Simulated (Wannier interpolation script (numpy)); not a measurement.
# Berry curvature of FePt

Tetraferroplatinum (FePt) in the tetragonal space group P4/mmm, with a = 2.724 Å and c = 3.720 Å. The curvature comes from a PBE run with spin–orbit coupling in the unnamed code, interpolated by Wannier functions on 4 × 4 × 3 k-points. The map shows the z component of the Berry curvature of the filled states on the plane through Γ at right angles to x, over one repeat of the reciprocal lattice. Here x lies along a and z along c. The majority spins point along +z; turning them round would reverse the colours.

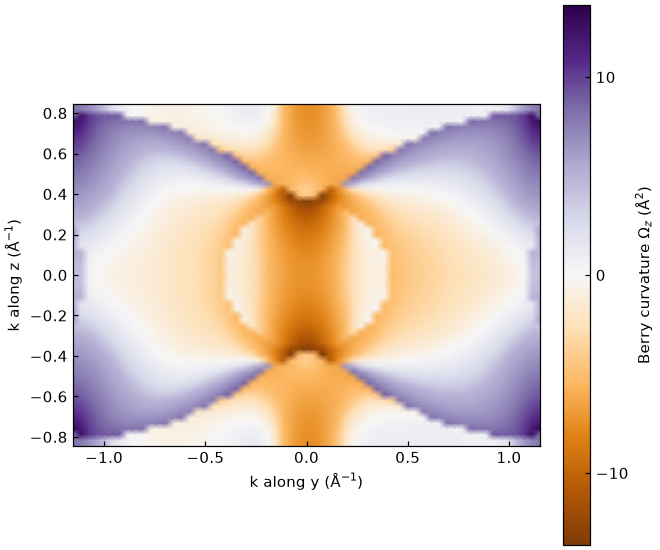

The curvature is uneven: 6 % of the points hold half of its total size. Sampled on 61 × 61 points, the values run from −66 to 45 Å², and the colour scale is logarithmic away from zero. The points lie 0.038 Å⁻¹ apart; finer structure doesn't show, so thin lines can break up into dashes, and the extremes depend on the spacing. Large values arise where a filled and an empty band nearly touch. Sums over the zone, such as the Hall conductivity, therefore need dense meshes.

Unless a measurement is named, the values are calculated.

Cost of the run (Wannier interpolation script, sums over meshes up to 116×116×87, PBE, spin-orbit, FePt, 2 atoms, k-mesh 4×4×3, cutoff 860 eV): 48 s of wall time on 16 threads of Intel Xeon 6975P-C (Granite Rapids), shared host. The earlier runs whose files it reads are not counted.
